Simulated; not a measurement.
# ZrF: one candidate of a structure search, part 3 of 4

Where does this trial cell of ZrF go when cell and atoms are let free?

DFT PBE+D3(BJ), scalar-relativistic, plane waves, PAW.

### 5 Relaxation on the finer mesh

The end of the coarse run is made exact in the group found at a tolerance of 0.06 Å and reduced to its primitive cell.

input.yaml

```yaml
crystal:
  lattice:
    - [3.1402368509, 0.0, 0.0]
    - [-1.5701184254, 2.7195248867, 0.0]
    - [0.0, 0.0, 7.494161758]
  atoms:
    - { symbol: Zr, position: [0.6666666667, 0.3333333333, 0.1689854058] }
    - { symbol: Zr, position: [0.3333333333, 0.6666666667, 0.8310145942] }
    - { symbol: F, position: [0.6666666667, 0.3333333333, 0.6462878454] }
    - { symbol: F, position: [0.3333333333, 0.6666666667, 0.3537121546] }
basis:
  ecutwfc: 420
kpoints:
  mp_grid: { grid: [18, 18, 6] }
hamiltonian:
  xc: pbe
  dispersion: d3bj
scf:
  occupations: { method: gaussian, width: 0.1 }
output:
  forces: true
  stress: true
  eigenvalues: true
  write_density: true
  write_potential: true
  elf: true
  volumetric_format: npy
relax:
  adjacent_minimum: "off"
  f_tol: 0.01
  max_steps: 80
  cell: { stress_tol: 0.05 }
```

Command:

```sh
$ dft run input.yaml --threads 1 --pin off --max-ram 2560MiB --backend cpu --events-out ev --progress --plain --runs-dir out
```

The log of the run:

```text
Warning: RAYON_NUM_THREADS=1 ignored (pool sized by the plan → 1); use --threads N
Engine: dft, aarch64-unknown-linux-gnu
Pseudopotentials: kind: paw
Pseudopotential: Zr, paw, valence charge 12, recommended cutoff 420 eV (normal), Zr.paw
Pseudopotential: F, paw, valence charge 7, recommended cutoff 420 eV (normal), F.paw
Functional definition: PBE
  parameter kappa = 0.804
  parameter beta = 0.06672455060314922
  exchange = pbe_x(kappa = kappa, mu = beta*pi^2/3)
  correlation = pbe_c(beta = beta)
Crystal: 4 atoms, lattice volume = 64.000 Å³
Basis set: ecut = 420 eV, 1249 PW (Γ), exchange–correlation on 48×48×108 points (8 copies of the dense FFT grid, shifted against one another)
Bands: 23, of which v1, the nominal top of the filled ones, is band 19 counted from 1 (18 counted from 0)
Symmetry: 12 space group operations
Space group: P-3m1 (ITA 164), of the structure as read, at distance tolerance 4.0e-5 Å
k-points: 202 of 1944
Non-local potential: Zr, projectors of the file, l = 0: 3, l = 1: 2, l = 2: 2, l = 3: 2
Non-local potential: F, projectors of the file, l = 0: 2, l = 1: 2, l = 2: 1
PAW form: soft (Blöchl's): semilocal exchange-correlation on the pseudo side does not see the compensation charge
PAW one-centre angular grid: Zr, 590 points (default); XC on 64 Gauss nodes
PAW one-centre angular grid: F, 110 points (default); XC on 64 Gauss nodes
Initial density: superposition of atomic densities (neutral atoms: chi_scale 0, normalization atom), corrected by the library's trained network
Initial wavefunctions: pseudopotential atomic-orbital guess
Functional: x = pbe(κ = 0.804, μ = 0.2195149727645171), c = pbe(β = 0.06672455060314922)
SCF iter   1: F=—  HF=-9988.657810 eV  |F-HF|=—  |Δ(HF+E_count)|=         —  Δρ=7.38e-3  dr2=2.62e-2  ethr=1.77e-3  ⟨swp⟩=4.5  Hψ=20212  notcnv=0
preconditioner: auto → LDOS  [metal: Δε(μ)=0.001 eV  Ē_g=7.110 eV  σ=0.100 eV  W_gap=0.01  n_scr=22 (ndim 8)  ℏωp=19.7 eV  f_vac=0.059  D(μ)=2.27/eV (n_scr^D=24)  β→1.0]
SCF iter   2: F=—  HF=-9988.660949 eV  |F-HF|=—  |Δ(HF+E_count)|=   3.14e-3  Δρ=7.78e-3  dr2=2.32e-2  ethr=6.90e-5  ⟨swp⟩=2.0  Hψ=9277  notcnv=0  defer=10
SCF iter   3: F=—  HF=-9988.655131 eV  |F-HF|=—  |Δ(HF+E_count)|=   5.82e-3  Δρ=1.63e-3  dr2=1.11e-3  ethr=6.09e-5  ⟨swp⟩=2.0  Hψ=7076  notcnv=0  defer=10
SCF iter   4: F=—  HF=-9988.655027 eV  |F-HF|=—  |Δ(HF+E_count)|=   1.04e-4  Δρ=2.63e-4  dr2=3.68e-5  ethr=2.91e-6  ⟨swp⟩=2.0  Hψ=5906  notcnv=0  defer=10
SCF iter   5: F=—  HF=-9988.655018 eV  |F-HF|=—  |Δ(HF+E_count)|=   8.56e-6  Δρ=9.29e-5  dr2=5.91e-6  ethr=9.70e-8  ⟨swp⟩=2.0  Hψ=7766  notcnv=0  defer=10
SCF iter   6: F=—  HF=-9988.655019 eV  |F-HF|=—  |Δ(HF+E_count)|=   4.73e-7  Δρ=2.60e-5  dr2=3.34e-7  ethr=1.56e-8  ⟨swp⟩=2.0  Hψ=8052  notcnv=0  defer=10
SCF iter   7: F=-9988.655019 eV  HF=-9988.655019 eV  |F-HF|=6.80e-9  |Δ(HF+E_count)|=   2.38e-7  Δρ=6.59e-6  dr2=1.67e-8  ethr=2.63e-10  ⟨swp⟩=9.7  Hψ=33608  notcnv=0
SCF 1 converged in 7 iterations: F = -9988.655019 eV  dr2 = 1.67e-8
relax step   1: F+E_penalty+E_count = -9988.65501904 eV  Δ(F+E_penalty+E_count) = +0.000e0 eV  max|allowed force component| = 8.733e-2 eV/Å  Δτ_max = 0.0000 Å  P = -0.019 GPa  Ω = 64.000 Å³  (7 SCF iters, dr2 threshold 1.00e-7 eV, accepted)
Crystal: 4 atoms, lattice volume = 63.833 Å³
Initial density: handed on by an earlier stage of this run
Initial wavefunctions: those handed on with the density
iter 1 solved again at ethr=1.32e-3 eV; its pass at ethr=3.10e-3 eV (dr2=5.03e-1 eV) is discarded
SCF iter   1: F=—  HF=-9988.682816 eV  |F-HF|=—  |Δ(HF+E_count)|=         —  Δρ=2.27e-2  dr2=5.04e-1  ethr=1.32e-3  ⟨swp⟩=1.0  Hψ=27551  notcnv=0
preconditioner: auto → LDOS  [metal: Δε(μ)=0.059 eV  Ē_g=17.049 eV  σ=0.100 eV  W_gap=0.32  n_scr=22 (ndim 8)  ℏωp=27.1 eV  f_vac=0.094  D(μ)=1.72/eV (n_scr^D=4)  β→1.0]
SCF iter   2: F=—  HF=-9988.585980 eV  |F-HF|=—  |Δ(HF+E_count)|=   9.68e-2  Δρ=1.59e-2  dr2=2.28e-1  ethr=1.32e-3  ⟨swp⟩=3.1  Hψ=9611  notcnv=0
SCF iter   3: F=—  HF=-9988.522313 eV  |F-HF|=—  |Δ(HF+E_count)|=   6.37e-2  Δρ=2.43e-3  dr2=6.13e-3  ethr=5.99e-4  ⟨swp⟩=2.8  Hψ=10273  notcnv=0  defer=13
SCF iter   4: F=—  HF=-9988.521572 eV  |F-HF|=—  |Δ(HF+E_count)|=   7.41e-4  Δρ=7.90e-4  dr2=2.91e-4  ethr=1.61e-5  ⟨swp⟩=2.0  Hψ=7386  notcnv=0  defer=13
SCF iter   5: F=—  HF=-9988.521746 eV  |F-HF|=—  |Δ(HF+E_count)|=   1.73e-4  Δρ=4.00e-4  dr2=6.00e-5  ethr=7.65e-7  ⟨swp⟩=2.0  Hψ=6833  notcnv=0  defer=13
SCF iter   6: F=—  HF=-9988.521748 eV  |F-HF|=—  |Δ(HF+E_count)|=   1.83e-6  Δρ=1.43e-4  dr2=7.54e-6  ethr=1.58e-7  ⟨swp⟩=2.0  Hψ=6811  notcnv=0  defer=13
SCF iter   7: F=-9988.521749 eV  HF=-9988.521749 eV  |F-HF|=2.64e-7  |Δ(HF+E_count)|=   1.58e-6  Δρ=3.11e-5  dr2=3.35e-7  ethr=1.05e-9  ⟨swp⟩=8.5  Hψ=36293  notcnv=0
SCF 2 converged in 7 iterations: F = -9988.521749 eV  dr2 = 3.35e-7
relax step   2: F+E_penalty+E_count = -9988.52174935 eV  Δ(F+E_penalty+E_count) = +1.333e-1 eV  max|allowed force component| = 1.570e0 eV/Å  Δτ_max = 0.0875 Å  P = +4.164 GPa  Ω = 63.833 Å³  energy of the carried Pulay correction = +3.807e-4 eV  (7 SCF iters, dr2 threshold 4.00e-7 eV, rejected (line search))
Crystal: 4 atoms, lattice volume = 64.161 Å³
iter 1 solved again at ethr=1.30e-3 eV; its pass at ethr=3.10e-3 eV (dr2=4.92e-1 eV) is discarded
SCF iter   1: F=—  HF=-9988.800021 eV  |F-HF|=—  |Δ(HF+E_count)|=         —  Δρ=2.05e-2  dr2=4.89e-1  ethr=1.30e-3  ⟨swp⟩=1.0  Hψ=27064  notcnv=0
preconditioner: auto → LDOS  [metal: Δε(μ)=0.006 eV  Ē_g=7.098 eV  σ=0.100 eV  W_gap=0.03  n_scr=22 (ndim 8)  ℏωp=19.7 eV  f_vac=0.052  D(μ)=2.41/eV (n_scr^D=24)  β→1.0]
SCF iter   2: F=—  HF=-9988.706525 eV  |F-HF|=—  |Δ(HF+E_count)|=   9.35e-2  Δρ=1.41e-2  dr2=1.94e-1  ethr=1.29e-3  ⟨swp⟩=3.0  Hψ=9542  notcnv=0
SCF iter   3: F=—  HF=-9988.656163 eV  |F-HF|=—  |Δ(HF+E_count)|=   5.04e-2  Δρ=2.21e-3  dr2=4.14e-3  ethr=5.11e-4  ⟨swp⟩=2.8  Hψ=10303  notcnv=0  defer=10
SCF iter   4: F=—  HF=-9988.655904 eV  |F-HF|=—  |Δ(HF+E_count)|=   2.60e-4  Δρ=7.81e-4  dr2=2.37e-4  ethr=1.09e-5  ⟨swp⟩=2.0  Hψ=7829  notcnv=0  defer=10
SCF iter   5: F=—  HF=-9988.656020 eV  |F-HF|=—  |Δ(HF+E_count)|=   1.16e-4  Δρ=3.99e-4  dr2=5.95e-5  ethr=6.23e-7  ⟨swp⟩=2.0  Hψ=6873  notcnv=0  defer=10
SCF iter   6: F=—  HF=-9988.655984 eV  |F-HF|=—  |Δ(HF+E_count)|=   3.55e-5  Δρ=1.10e-4  dr2=3.88e-6  ethr=1.56e-7  ⟨swp⟩=2.0  Hψ=6475  notcnv=0  defer=10
SCF iter   7: F=—  HF=-9988.655986 eV  |F-HF|=—  |Δ(HF+E_count)|=   2.42e-6  Δρ=2.53e-5  dr2=1.97e-7  ethr=1.02e-8  ⟨swp⟩=2.0  Hψ=6439  notcnv=0  defer=10
SCF iter   8: F=—  HF=-9988.655987 eV  |F-HF|=—  |Δ(HF+E_count)|=   2.74e-7  Δρ=3.00e-6  dr2=3.02e-9  ethr=5.19e-10  ⟨swp⟩=2.8  Hψ=8115  notcnv=0  defer=10
SCF iter   9: F=—  HF=-9988.655987 eV  |F-HF|=—  |Δ(HF+E_count)|=   2.71e-9  Δρ=5.13e-7  dr2=1.04e-10  ethr=7.94e-12  ⟨swp⟩=2.9  Hψ=8525  notcnv=0  defer=10
SCF iter  10: F=-9988.655987 eV  HF=-9988.655987 eV  |F-HF|=3.64e-12  |Δ(HF+E_count)|=  3.82e-11  Δρ=1.01e-7  dr2=4.49e-12  ethr=1.00e-12  ⟨swp⟩=6.3  Hψ=22792  notcnv=0
the search or the solves at the SCF's close seem to have found levels that the self-consistency loop had missed (the run counts 1). By its estimate they hold under 1e-12 electrons; where the run keeps them, the occupations were computed again with them
SCF 3 converged in 10 iterations: F = -9988.655987 eV  dr2 = 4.49e-12
relax step   3: F+E_penalty+E_count = -9988.65598674 eV  Δ(F+E_penalty+E_count) = -9.677e-4 eV  max|allowed force component| = 3.126e-2 eV/Å  Δτ_max = 0.0104 Å  P = +0.086 GPa  Ω = 64.161 Å³  energy of the carried Pulay correction = -3.666e-4 eV  (10 SCF iters, accepted)
Crystal: 4 atoms, lattice volume = 64.277 Å³
iter 1 solved again at ethr=2.72e-6 eV; its pass at ethr=3.10e-3 eV (dr2=1.04e-3 eV) is discarded
SCF iter   1: F=—  HF=-9988.656283 eV  |F-HF|=—  |Δ(HF+E_count)|=         —  Δρ=1.12e-3  dr2=1.06e-3  ethr=2.72e-6  ⟨swp⟩=1.0  Hψ=22006  notcnv=0
preconditioner: auto → LDOS  [metal: Δε(μ)=0.019 eV  Ē_g=7.034 eV  σ=0.100 eV  W_gap=0.11  n_scr=22 (ndim 8)  ℏωp=19.7 eV  f_vac=0.066  D(μ)=2.24/eV (n_scr^D=22)  β→1.0]
SCF iter   2: F=—  HF=-9988.656007 eV  |F-HF|=—  |Δ(HF+E_count)|=   2.77e-4  Δρ=8.69e-4  dr2=3.85e-4  ethr=2.72e-6  ⟨swp⟩=2.0  Hψ=6862  notcnv=0
SCF iter   3: F=—  HF=-9988.655891 eV  |F-HF|=—  |Δ(HF+E_count)|=   1.16e-4  Δρ=2.62e-4  dr2=2.62e-5  ethr=1.01e-6  ⟨swp⟩=2.0  Hψ=6757  notcnv=0
SCF iter   4: F=—  HF=-9988.655853 eV  |F-HF|=—  |Δ(HF+E_count)|=   3.77e-5  Δρ=4.75e-5  dr2=9.65e-7  ethr=6.89e-8  ⟨swp⟩=2.0  Hψ=6455  notcnv=0
SCF iter   5: F=—  HF=-9988.655854 eV  |F-HF|=—  |Δ(HF+E_count)|=   5.09e-7  Δρ=1.20e-5  dr2=8.81e-8  ethr=2.54e-9  ⟨swp⟩=2.0  Hψ=6930  notcnv=0
SCF iter   6: F=-9988.655854 eV  HF=-9988.655854 eV  |F-HF|=1.24e-9  |Δ(HF+E_count)|=   5.21e-8  Δρ=4.31e-6  dr2=1.02e-8  ethr=1.61e-10  ⟨swp⟩=8.3  Hψ=30634  notcnv=0
the search or the solves at the SCF's close seem to have found levels that the self-consistency loop had missed (the run counts 1). By its estimate they hold under 1e-12 electrons; where the run keeps them, the occupations were computed again with them
SCF 4 converged in 6 iterations: F = -9988.655854 eV  dr2 = 1.02e-8
relax step   4: F+E_penalty+E_count = -9988.65585357 eV  Δ(F+E_penalty+E_count) = +1.332e-4 eV  max|allowed force component| = 2.296e-3 eV/Å  Δτ_max = 0.0046 Å  P = +0.045 GPa  Ω = 64.277 Å³  energy of the carried Pulay correction = -6.299e-4 eV  (6 SCF iters, dr2 threshold 6.11e-8 eV, accepted)
Crystal: 4 atoms, lattice volume = 64.335 Å³
iter 1 solved again at ethr=5.23e-7 eV; its pass at ethr=3.10e-3 eV (dr2=1.99e-4 eV) is discarded
SCF iter   1: F=—  HF=-9988.655811 eV  |F-HF|=—  |Δ(HF+E_count)|=         —  Δρ=2.98e-4  dr2=2.06e-4  ethr=5.23e-7  ⟨swp⟩=2.2  Hψ=24440  notcnv=0
preconditioner: auto → LDOS  [metal: Δε(μ)=0.018 eV  Ē_g=7.021 eV  σ=0.100 eV  W_gap=0.10  n_scr=22 (ndim 8)  ℏωp=19.6 eV  f_vac=0.066  D(μ)=2.24/eV (n_scr^D=24)  β→1.0]
SCF iter   2: F=—  HF=-9988.655777 eV  |F-HF|=—  |Δ(HF+E_count)|=   3.49e-5  Δρ=3.50e-4  dr2=8.30e-5  ethr=5.23e-7  ⟨swp⟩=2.0  Hψ=6720  notcnv=0
SCF iter   3: F=—  HF=-9988.655731 eV  |F-HF|=—  |Δ(HF+E_count)|=   4.56e-5  Δρ=1.00e-4  dr2=4.87e-6  ethr=2.18e-7  ⟨swp⟩=2.0  Hψ=6740  notcnv=0
SCF iter   4: F=—  HF=-9988.655729 eV  |F-HF|=—  |Δ(HF+E_count)|=   2.20e-6  Δρ=1.71e-5  dr2=1.89e-7  ethr=1.28e-8  ⟨swp⟩=2.0  Hψ=6438  notcnv=0
SCF iter   5: F=—  HF=-9988.655729 eV  |F-HF|=—  |Δ(HF+E_count)|=   4.99e-8  Δρ=6.50e-6  dr2=2.20e-8  ethr=4.97e-10  ⟨swp⟩=2.0  Hψ=7957  notcnv=0
SCF iter   6: F=-9988.655729 eV  HF=-9988.655729 eV  |F-HF|=1.52e-9  |Δ(HF+E_count)|=   6.56e-9  Δρ=1.82e-6  dr2=1.46e-9  ethr=4.43e-11  ⟨swp⟩=7.9  Hψ=27604  notcnv=0
SCF 5 converged in 6 iterations: F = -9988.655729 eV  dr2 = 1.46e-9
relax step   5: F+E_penalty+E_count = -9988.65572874 eV  Δ(F+E_penalty+E_count) = +1.248e-4 eV  max|allowed force component| = 6.455e-3 eV/Å  Δτ_max = 0.0007 Å  P = -0.042 GPa  Ω = 64.335 Å³  energy of the carried Pulay correction = -7.613e-4 eV  (6 SCF iters, dr2 threshold 1.68e-8 eV, accepted)
Crystal: 4 atoms, lattice volume = 64.332 Å³
iter 1 solved again at ethr=5.34e-8 eV; its pass at ethr=3.10e-3 eV (dr2=2.03e-5 eV) is discarded
SCF iter   1: F=—  HF=-9988.655781 eV  |F-HF|=—  |Δ(HF+E_count)|=         —  Δρ=1.88e-4  dr2=2.06e-5  ethr=5.34e-8  ⟨swp⟩=1.0  Hψ=22020  notcnv=0
preconditioner: auto → LDOS  [metal: Δε(μ)=0.019 eV  Ē_g=7.015 eV  σ=0.100 eV  W_gap=0.11  n_scr=22 (ndim 8)  ℏωp=19.6 eV  f_vac=0.066  D(μ)=2.24/eV (n_scr^D=22)  β→1.0]
SCF iter   2: F=—  HF=-9988.655745 eV  |F-HF|=—  |Δ(HF+E_count)|=   3.58e-5  Δρ=1.08e-4  dr2=7.29e-6  ethr=5.34e-8  ⟨swp⟩=2.0  Hψ=7733  notcnv=0
SCF iter   3: F=—  HF=-9988.655741 eV  |F-HF|=—  |Δ(HF+E_count)|=   3.60e-6  Δρ=1.74e-5  dr2=1.80e-7  ethr=1.92e-8  ⟨swp⟩=2.0  Hψ=7804  notcnv=0
SCF iter   4: F=—  HF=-9988.655741 eV  |F-HF|=—  |Δ(HF+E_count)|=   3.63e-8  Δρ=6.27e-6  dr2=1.38e-8  ethr=4.73e-10  ⟨swp⟩=2.0  Hψ=8061  notcnv=0
SCF iter   5: F=-9988.655741 eV  HF=-9988.655741 eV  |F-HF|=1.38e-9  |Δ(HF+E_count)|=   4.20e-9  Δρ=2.68e-6  dr2=2.92e-9  ethr=2.55e-11  ⟨swp⟩=7.9  Hψ=27297  notcnv=0
SCF 6 converged in 5 iterations: F = -9988.655741 eV  dr2 = 2.92e-9
relax step   6: F+E_penalty+E_count = -9988.65574107 eV  Δ(F+E_penalty+E_count) = -1.232e-5 eV  max|allowed force component| = 5.789e-4 eV/Å  Δτ_max = 0.0009 Å  P = +0.000 GPa  Ω = 64.332 Å³  energy of the carried Pulay correction = -7.550e-4 eV  (5 SCF iters, dr2 threshold 9.68e-9 eV, accepted)
Initial wavefunctions: pseudopotential atomic-orbital guess (no wavefunctions were taken with the density)
iter 1 solved again at ethr=6.46e-8 eV; its pass at ethr=3.10e-3 eV (dr2=2.46e-5 eV) is discarded
SCF iter   1: F=—  HF=-9988.656515 eV  |F-HF|=—  |Δ(HF+E_count)|=         —  Δρ=5.36e-5  dr2=2.05e-7  ethr=6.46e-8  ⟨swp⟩=3.7  Hψ=33453  notcnv=0
preconditioner: auto → LDOS  [metal: Δε(μ)=0.019 eV  Ē_g=7.015 eV  σ=0.100 eV  W_gap=0.11  n_scr=22 (ndim 8)  ℏωp=19.6 eV  f_vac=0.066  D(μ)=2.24/eV (n_scr^D=24)  β→1.0]
SCF iter   2: F=—  HF=-9988.656495 eV  |F-HF|=—  |Δ(HF+E_count)|=   2.02e-5  Δρ=3.01e-5  dr2=3.20e-7  ethr=5.38e-10  ⟨swp⟩=2.0  Hψ=8116  notcnv=0
SCF iter   3: F=—  HF=-9988.656495 eV  |F-HF|=—  |Δ(HF+E_count)|=   7.69e-8  Δρ=9.24e-6  dr2=3.52e-8  ethr=5.38e-10  ⟨swp⟩=2.0  Hψ=6797  notcnv=0
SCF iter   4: F=—  HF=-9988.656495 eV  |F-HF|=—  |Δ(HF+E_count)|=   8.92e-9  Δρ=1.71e-6  dr2=1.18e-9  ethr=9.27e-11  ⟨swp⟩=2.0  Hψ=5858  notcnv=0
SCF iter   5: F=-9988.656495 eV  HF=-9988.656495 eV  |F-HF|=1.27e-11  |Δ(HF+E_count)|=  2.62e-10  Δρ=1.61e-7  dr2=1.37e-11  ethr=1.00e-12  ⟨swp⟩=5.2  Hψ=25536  notcnv=0
SCF 7 converged in 5 iterations: F = -9988.656495 eV  dr2 = 1.37e-11
relax step   7: F+E_penalty+E_count = -9988.65649489 eV  Δ(F+E_penalty+E_count) = -7.538e-4 eV  max|allowed force component| = 4.288e-4 eV/Å  Δτ_max = 0.0000 Å  P = +0.027 GPa  Ω = 64.332 Å³  stress off target by 2.91e-2 GPa  SCF on the basis re-selected at this cell (its energy is not comparable with the rows above)  (5 SCF iters)
basis re-selected at this cell: Δ(F+E_penalty+E_count) = -7.538e-4 eV, ΔP = +0.027 GPa vs the last step (what re-selecting the basis moved, of the pressure what is left beyond the Pulay correction that the steps carried, after the strain that the cell walked since its last selection, with what the two solves' SCF thresholds leave and, on support functions, any second-order correction that the steps lacked; it is no measure of the basis error at this ecutwfc). This SCF's stress stands 2.91e-2 GPa from its target on what of the cell is left free (relax.cell.stress_tol is 5.00e-2 GPa) and its largest allowed force component is 4.29e-4 eV/Å (relax.f_tol is 1.00e-2 eV/Å): within both
SCF converged after 5 iterations
Free energy (F): -9988.656495 eV
Harris-Foulkes:  -9988.656495 eV  (|F-HF|=1.27e-11)
Internal energy: -9988.645295 eV  (E = F + TS)
E sigma→0 (E₀):  -9988.650895 eV
Entropy (-TS):   -0.011200 eV (-2.800 meV/atom)
Fermi energy:    11.733312 eV
--- Per-component energies (eV) ---
  E_band       = -265.586599
  E_kinetic    = 1081.291819
  E_local      = -2479.031719  (includes V_loc(G=0)·N_el)
  E_nonlocal   = 306.628918
  E_hartree    = 852.805736
  E_xc         = -483.877259
  E_vxc        = -587.697141  (∫ρ·V_xc dr)
  E_paw        = -6308.764191  (= ΣΔE_a)
  E_vpaw       = -292.394051  (= ΣTr[D̂ρ^β])
  E_aug_tail   = 0.004187  (compensation charges beyond the density's cutoff)
  E_ewald      = -2956.643644
  E_disp       = -1.059142  (pairwise vdW)
  E_smearing   = -0.011200  (= −TS)
  E_closure    = 0.000000  (closes the sum)
  Σ components = -9988.656495   (vs F -9988.656495, Δ=0.00e0)
--- Forces (eV/Å), atoms counted from 1 ---
  atom   1  Zr    -0.00000000     0.00000000     0.00037360
  atom   2  Zr     0.00000000    -0.00000000    -0.00037360
  atom   3  F      0.00000000    -0.00000000     0.00042883
  atom   4  F     -0.00000000     0.00000000    -0.00042883
  max |Σ_I F_I| component: 4.63e-17 eV/Å
--- Stress (GPa, compression-positive) ---
        0.026110      -0.000000      -0.000000
       -0.000000       0.026110      -0.000000
       -0.000000      -0.000000       0.029090
  P = ⅓ Tr σ = 0.0271 GPa (0.271 kbar)
--- Band table (eV; the first three rows and the last of 202) ---
  k-point 0: bands = ["-37.3956", "-37.2980", "-16.1463", "-15.6381", "-14.9736", "-14.9736", "-14.8921", "-14.8921", "-13.1018", "-12.7820", "4.0518", "4.9901", "5.1782", "5.1782", "5.2849", "5.2849", "8.5470", "10.2144", "12.5143", "12.8378", "12.8378", "13.0389", "13.0389"]
  k-point 1: bands = ["-37.3956", "-37.2980", "-16.1381", "-15.6501", "-14.9736", "-14.9736", "-14.8921", "-14.8921", "-13.0784", "-12.8017", "4.0660", "4.9549", "5.1732", "5.1732", "5.2901", "5.2901", "8.6302", "10.1788", "12.4864", "12.8418", "12.8418", "13.0324", "13.0324"]
  k-point 2: bands = ["-37.3956", "-37.2981", "-16.1205", "-15.6753", "-14.9735", "-14.9735", "-14.8922", "-14.8922", "-13.0160", "-12.8564", "4.0979", "4.8832", "5.1643", "5.1643", "5.2997", "5.2997", "8.8154", "10.0861", "12.4307", "12.8512", "12.8512", "13.0180", "13.0180"]
  k-point 201: bands = ["-37.2067", "-37.2067", "-16.0127", "-16.0127", "-15.6479", "-15.4616", "-15.2457", "-15.2457", "-12.9094", "-12.9094", "4.2392", "4.5391", "4.6217", "4.6217", "5.3005", "5.3005", "10.3570", "10.9881", "10.9881", "12.5558", "12.8616", "15.3557", "15.3557"]
--- Relaxed structure (6 steps of the walk, 5 accepted, 1 SCFs on fresh bases) ---
  F+E_penalty+E_count = -9988.65649489 eV   max|allowed force component| = 4.288e-4 eV/Å   (the final SCF, on the basis selected at the relaxed cell)
  cell:  # Å, volume = 64.3322 Å³
    - [3.1450038967826885, -2.8911397955725038e-11, -5.6738277337801414e-33]
    - [-1.5725019483663063, 2.7236532696293168, 7.883579274252098e-33]
    - [-5.842833892849658e-33, 2.3062655781466e-32, 7.510263442744091]
  atoms:
    - { symbol: Zr, position: [0.6666666666666666, 0.3333333333333333, 0.16751359915026362] }
    - { symbol: Zr, position: [0.3333333333333333, 0.6666666666666667, 0.8324864008497362] }
    - { symbol: F, position: [0.6666666666666666, 0.3333333333333333, 0.6485006546676387] }
    - { symbol: F, position: [0.3333333333333333, 0.6666666666666667, 0.3514993453323612] }
```

Wall time 2.2 min (1 thread of Arm Neoverse V1, shared host); peak memory 0.53 GiB.

Step by step:

| step | E - E(step 1) (eV/cell) | largest force component (eV/Å) | pressure (GPa) | volume (Å³) |
| --- | --- | --- | --- | --- |
| 1 | 0.0000 | 0.0873 | -0.02 | 64.00 |
| 2 | 0.1333 | 1.5698 | 4.16 | 63.83 |
| 3 | -0.0010 | 0.0313 | 0.09 | 64.16 |
| 4 | -0.0008 | 0.0023 | 0.04 | 64.28 |
| 5 | -0.0007 | 0.0065 | -0.04 | 64.33 |
| 6 | -0.0007 | 0.0006 | 0.00 | 64.33 |
| 7 | -0.0015 | 0.0004 | 0.03 | 64.33 |

Step 1 is the start. Step 7 repeats the geometry before it on a plane-wave basis chosen anew for that cell, so its energy need not be comparable with the rows above. Step 2 was tried and not accepted.

|  | before | after | change |
| --- | --- | --- | --- |
| a (Å) | 3.140 | 3.145 | +0.2 % |
| b (Å) | 3.140 | 3.145 | +0.2 % |
| c (Å) | 7.494 | 7.510 | +0.2 % |
| volume (Å³/atom) | 16.00 | 16.08 | +0.5 % |
| shortest distance (Å) | 2.281 | 2.282 | 0.0 % |
| space group (0.01 Å) | P-3m1 | P-3m1 | same |

Forces and stress were held to the start's 12 operations: a distortion of lower symmetry was not tested.

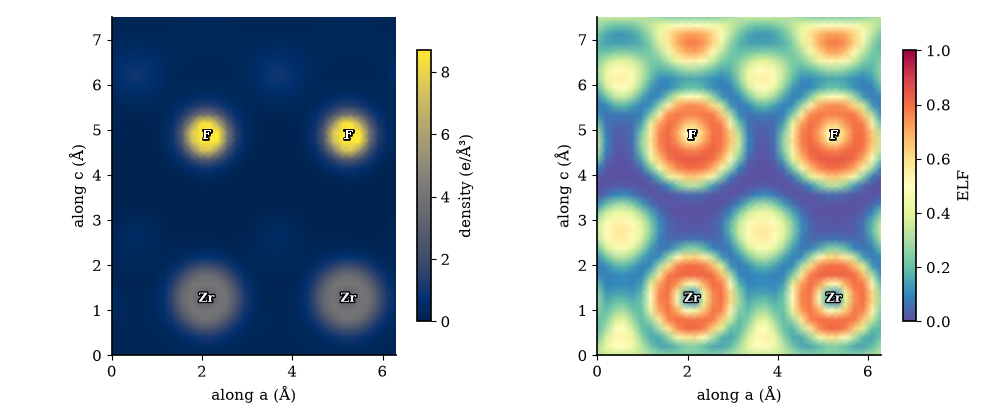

Density (left) and ELF (right) in a lattice plane of the grid's cell (edges 3.15 and 7.51 Å, at 0.333 of the third edge), which holds Zr and F. Only atoms in the plane are labelled; the density scale stops at 8.68 e/Å³. Both are smooth fields of the valence electrons: close to the nuclei they are not physical.

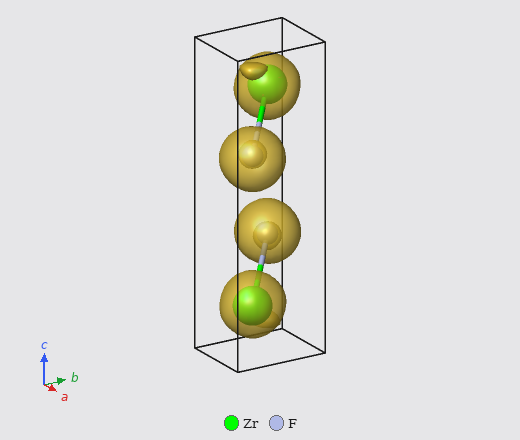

Surface of ELF = 0.72, drawn in one cell.

Maxima of ELF outside the ion cores: 0.84 in the shell around F, 0.5 Å from F; 0.78 between the atoms, 1.9 Å from Zr.

(Continued in part 4 of 4.)
